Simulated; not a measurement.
# Structure of AuTe₂

Calaverite (AuTe₂), monoclinic, space group C2/m (No. 12); a = 7.314 Å, b = 4.227 Å, c = 5.197 Å and β = 90.1°. The picture shows the structure after relaxing cell and atoms with PBE.

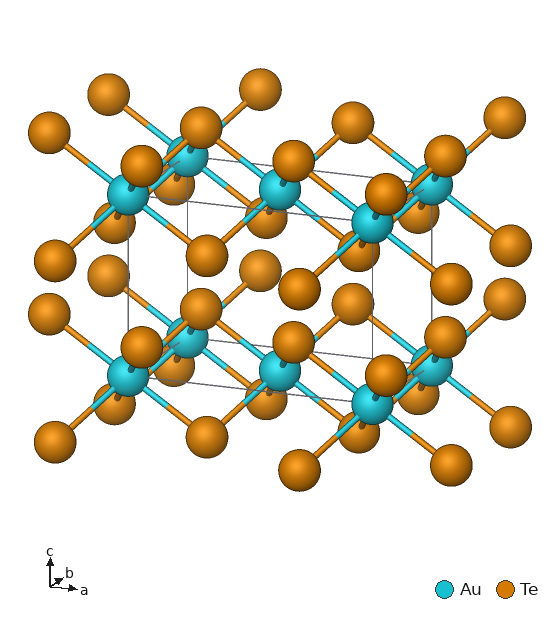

Thin lines mark the conventional cell. Atoms beyond the cell are drawn where they complete the neighbours of those inside.

**By how many Te atoms is Au surrounded, and in which shape?** Six Te, at the corners of an octahedron, 2.80–2.90 Å away.

**And seen from Te: to which atoms is it bound?** To three Au.

**Which formula do these two numbers give?** Each Au has 6 bonds to Te and each Te has 3 to Au, so there are 6/3 = 2 Te for each Au: AuTe₂.

Cost of the run (cell relaxation, PBE, Te2Au, 3 atoms, k-mesh 9×9×7, cutoff 420 eV): 35 s of wall time on 4 threads of Arm Neoverse V2, shared host.
